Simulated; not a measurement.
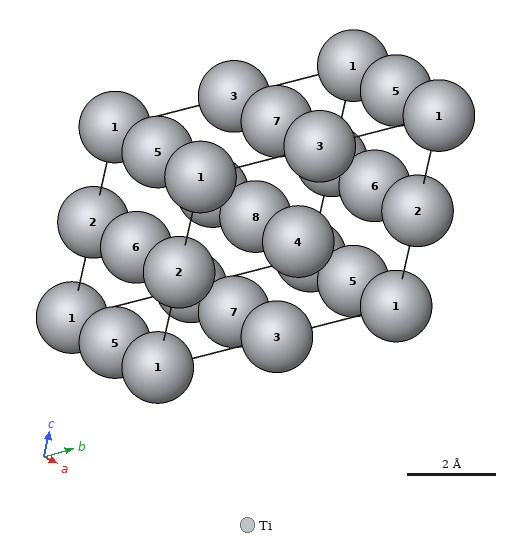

**Figure 1.** The structure (spheres-only view of the cell of the calculation, seen slightly off an axis; atoms are numbered from 1 in the order of the input).

## Single-point calculation, with input and output: Ti

Ti (Fm-3m, 8 atoms in the cell), computed with DFT PBE, scalar-relativistic, plane waves, PAW, no spin polarisation.

The structure derives from an entry of the Crystallography Open Database. It belongs to a series of runs on one base structure; here: the host in the larger cell, on the changed cell's mesh. Figures and captions count atoms from 1; the log counts them from 0 in places.

### Input file
```yaml
crystal:
  lattice:
    - [0.0, 4.112677109, 4.112677109]
    - [4.112677109, 0.0, 4.112677109]
    - [4.112677109, 4.112677109, 0.0]
  atoms:
    - { symbol: Ti, position: [0.0, 0.0, 0.0] }
    - { symbol: Ti, position: [0.0, 0.0, 0.5] }
    - { symbol: Ti, position: [0.0, 0.5, 0.0] }
    - { symbol: Ti, position: [0.0, 0.5, 0.5] }
    - { symbol: Ti, position: [0.5, 0.0, 0.0] }
    - { symbol: Ti, position: [0.5, 0.0, 0.5] }
    - { symbol: Ti, position: [0.5, 0.5, 0.0] }
    - { symbol: Ti, position: [0.5, 0.5, 0.5] }
basis:
  ecutwfc: 420
kpoints:
  mp_grid: { grid: [6, 6, 6] }
hamiltonian:
  xc: pbe
scf:
  occupations: { method: gaussian, width: 0.1 }
output:
  forces: true
  stress: true
  eigenvalues: true
```

Hardware: 2 threads of Arm Neoverse V2, 24 GiB of memory available, shared host.

Launch command:
```bash
dft run input.yaml --threads 2 --pin off --max-ram 5120MiB --backend cpu --events-out ev --progress --plain --runs-dir out
```

### The program's output
```
Engine: dft, aarch64-unknown-linux-gnu
Pseudopotentials: kind: paw
Pseudopotential: Ti, paw, valence charge 12, recommended cutoff 420 eV (normal), Ti.paw
Functional definition: PBE
  parameter kappa = 0.804
  parameter beta = 0.06672455060314922
  exchange = pbe_x(kappa = kappa, mu = beta*pi^2/3)
  correlation = pbe_c(beta = beta)
Crystal: 8 atoms, lattice volume = 139.125 Å³
Basis set: ecut = 420 eV, 2733 PW (Γ), exchange–correlation on 80×80×80 points (8 copies of the dense FFT grid, shifted against one another)
Bands: 58, of which v1, the nominal top of the filled ones, is band 48 counted from 1 (47 counted from 0)
Symmetry: 384 space group operations
Space group: Fm-3m (ITA 225), of the structure as read, at distance tolerance 5.2e-5 Å
k-points: 16 of 216
Non-local potential: Ti, projectors of the file, l = 0: 3, l = 1: 2, l = 2: 3, l = 3: 1
PAW form: soft (Blöchl's): semilocal exchange-correlation on the pseudo side does not see the compensation charge
PAW one-centre angular grid: Ti, 590 points (default); XC on 64 Gauss nodes
Initial density: superposition of atomic densities (neutral atoms: chi_scale 0, normalization atom), corrected by the library's trained network
Initial wavefunctions: pseudopotential atomic-orbital guess
Functional: x = pbe(κ = 0.804, μ = 0.2195149727645171), c = pbe(β = 0.06672455060314922)
SCF iter   1: F=—  HF=-19996.897817 eV  |F-HF|=—  |Δ(HF+E_count)|=         —  Δρ=2.21e-3  dr2=2.13e-3  ethr=1.77e-3  ⟨swp⟩=5.5  Hψ=3439  notcnv=0
preconditioner: auto → Kerker (q_TF=auto, 2.565 Å⁻¹)  [metal: Δε(μ)=0.022 eV  Ē_g=2.327 eV  σ=0.100 eV  W_gap=0.12  n_scr=50 (ndim 8)  ℏωp=17.8 eV  f_vac=0.000  D(μ)=16.14/eV (n_scr^D=228)]
SCF iter   2: F=—  HF=-19996.896301 eV  |F-HF|=—  |Δ(HF+E_count)|=   1.52e-3  Δρ=1.28e-3  dr2=1.02e-3  ethr=2.22e-6  ⟨swp⟩=2.2  Hψ=1777  notcnv=0
SCF iter   3: F=—  HF=-19996.897220 eV  |F-HF|=—  |Δ(HF+E_count)|=   9.18e-4  Δρ=3.12e-4  dr2=9.22e-5  ethr=1.06e-6  ⟨swp⟩=2.7  Hψ=1706  notcnv=0
SCF iter   4: F=—  HF=-19996.897168 eV  |F-HF|=—  |Δ(HF+E_count)|=   5.18e-5  Δρ=1.21e-4  dr2=1.30e-5  ethr=9.60e-8  ⟨swp⟩=3.0  Hψ=1721  notcnv=0
SCF iter   5: F=—  HF=-19996.897168 eV  |F-HF|=—  |Δ(HF+E_count)|=   2.36e-7  Δρ=2.55e-5  dr2=7.54e-7  ethr=1.35e-8  ⟨swp⟩=2.8  Hψ=1534  notcnv=0
SCF iter   6: F=-19996.897168 eV  HF=-19996.897168 eV  |F-HF|=7.51e-9  |Δ(HF+E_count)|=   6.26e-8  Δρ=4.92e-6  dr2=2.74e-8  ethr=1.04e-10  ⟨swp⟩=5.9  Hψ=3619  notcnv=0
SCF 1 converged in 6 iterations: F = -19996.897168 eV  dr2 = 2.74e-8
  greatest PAW one-centre occupation: 0.999 electrons in one spin orbital (limit 2), on the Ti atom at site 7 (counted from 0), in its partial waves of l = 0
SCF converged after 6 iterations
Free energy (F): -19996.897168 eV
Harris-Foulkes:  -19996.897168 eV  (|F-HF|=7.51e-9)
Internal energy: -19996.815996 eV  (E = F + TS)
E sigma→0 (E₀):  -19996.856582 eV
Entropy (-TS):   -0.081172 eV (-10.146 meV/atom)
Fermi energy:    13.251938 eV
--- Per-component energies (eV) ---
  E_band       = -1259.221723
  E_kinetic    = 2179.744100
  E_local      = -6508.098720  (includes V_loc(G=0)·N_el)
  E_nonlocal   = 65.077433
  E_hartree    = 2673.330036
  E_xc         = -779.483494
  E_vxc        = -975.164809  (∫ρ·V_xc dr)
  E_paw        = -8380.916617  (= ΣΔE_a)
  E_vpaw       = -1367.451751  (= ΣTr[D̂ρ^β])
  E_aug_tail   = 0.000835  (compensation charges beyond the density's cutoff)
  E_ewald      = -9246.469570
  E_smearing   = -0.081172  (= −TS)
  E_closure    = 0.000000  (closes the sum)
  Σ components = -19996.897168   (vs F -19996.897168, Δ=0.00e0)
--- Forces (eV/Å), atoms counted from 1 ---
  atom   1  Ti     0.00000000    -0.00000000    -0.00000000
  atom   2  Ti     0.00000000    -0.00000000    -0.00000000
  atom   3  Ti     0.00000000    -0.00000000     0.00000000
  atom   4  Ti     0.00000000    -0.00000000     0.00000000
  atom   5  Ti     0.00000000    -0.00000000     0.00000000
  atom   6  Ti     0.00000000    -0.00000000     0.00000000
  atom   7  Ti     0.00000000    -0.00000000    -0.00000000
  atom   8  Ti     0.00000000    -0.00000000    -0.00000000
  max |Σ_I F_I| component: 5.26e-28 eV/Å
--- Stress (GPa, compression-positive) ---
       -0.002637       0.000000       0.000000
       -0.000000      -0.002637      -0.000000
       -0.000000      -0.000000      -0.002637
  P = ⅓ Tr σ = -0.0026 GPa (-0.026 kbar)
--- Band table (eV; the first three rows and the last of 16) ---
  k-point 0: bands = ["-43.4243", "-43.3017", "-43.3017", "-43.3017", "-43.3017", "-43.2620", "-43.2620", "-43.2620", "-19.9682", "-19.9682", "-19.9682", "-19.9682", "-19.9231", "-19.9231", "-19.9231", "-19.5348", "-19.5348", "-19.5348", "-19.5348", "-19.5348", "-19.5348", "-19.3860", "-19.3860", "-19.3860", "-19.3860", "-19.3860", "-19.3860", "-19.3860", "-19.3860", "-19.3001", "-19.3001", "-19.3001", "7.1749", "10.6666", "10.6666", "10.6666", "10.6666", "10.6760", "10.6760", "10.6760", "11.5365", "11.5365", "11.5365", "13.8644", "13.8644", "13.8644", "13.8644", "14.0083", "14.0083", "14.0083", "14.0083", "14.0083", "14.0083", "14.0083", "14.0083", "14.1210", "14.1210", "14.1210"]
  k-point 1: bands = ["-43.4162", "-43.3100", "-43.2991", "-43.2991", "-43.2991", "-43.2647", "-43.2647", "-43.2647", "-19.9486", "-19.9486", "-19.9486", "-19.9250", "-19.9018", "-19.9018", "-19.9018", "-19.5506", "-19.5506", "-19.5506", "-19.5250", "-19.5250", "-19.5250", "-19.4138", "-19.4138", "-19.4138", "-19.3961", "-19.3961", "-19.3961", "-19.3803", "-19.3803", "-19.3464", "-19.3059", "-19.3059", "7.3980", "10.5065", "10.7926", "10.7926", "10.7926", "10.8210", "10.8210", "10.8210", "11.6435", "11.6435", "11.6435", "13.4178", "13.4178", "13.4178", "13.5704", "13.9849", "14.0146", "14.0146", "14.0146", "14.0696", "14.0696", "14.1544", "14.1544", "14.1544", "14.1998", "14.1998"]
  k-point 2: bands = ["-43.3939", "-43.3326", "-43.2918", "-43.2918", "-43.2918", "-43.2720", "-43.2720", "-43.2720", "-19.8989", "-19.8989", "-19.8989", "-19.8573", "-19.8573", "-19.8573", "-19.8058", "-19.5787", "-19.5787", "-19.5787", "-19.4980", "-19.4980", "-19.4980", "-19.4853", "-19.4853", "-19.4853", "-19.4719", "-19.4236", "-19.4236", "-19.4236", "-19.3647", "-19.3647", "-19.3217", "-19.3217", "8.0320", "9.9091", "11.1054", "11.1054", "11.1054", "11.1992", "11.1992", "11.1992", "11.9192", "11.9192", "11.9192", "12.7511", "12.7511", "12.7511", "13.2372", "13.6552", "13.7429", "13.7429", "13.7429", "14.2261", "14.2261", "14.2595", "14.2595", "14.2595", "14.3575", "14.3575"]
  k-point 15: bands = ["-43.3378", "-43.3378", "-43.3227", "-43.3227", "-43.2818", "-43.2818", "-43.2670", "-43.2670", "-19.7870", "-19.7870", "-19.7580", "-19.7580", "-19.7305", "-19.7305", "-19.7107", "-19.7107", "-19.6633", "-19.6633", "-19.6541", "-19.6541", "-19.5037", "-19.5037", "-19.4975", "-19.4975", "-19.4395", "-19.4395", "-19.4349", "-19.4349", "-19.3975", "-19.3975", "-19.3754", "-19.3754", "9.6907", "9.6907", "10.3155", "10.3155", "11.8356", "11.8356", "11.8827", "11.8827", "12.6573", "12.6573", "12.6587", "12.6587", "12.7195", "12.7195", "12.8274", "12.8274", "12.8823", "12.8823", "12.9202", "12.9202", "13.7039", "13.7039", "14.1180", "14.1180", "15.1057", "15.1057"]
```

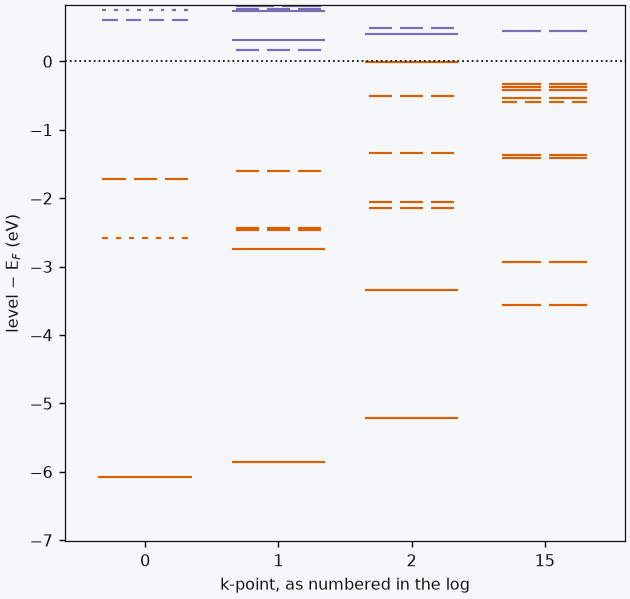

**Figure 2.** Kohn–Sham levels near the Fermi level (dotted) at the few k-points that the log prints; levels within 0.02 eV of each other stand side by side. The system is metallic on the full mesh.

### Summary

```csv
quantity,value
outcome,converged
space group (tolerance 0.01 Å),Fm-3m (225)
electrons treated,96
free energy,−19996.8972 eV
Fermi energy,13.252 eV
gap on the k-point mesh,none (metallic)
pressure,0.00 GPa
largest force (length of the vector),under 0.001 eV/Å
wall time,3.5 s (CPU time 6.7 s)
peak memory,0.46 GiB
```
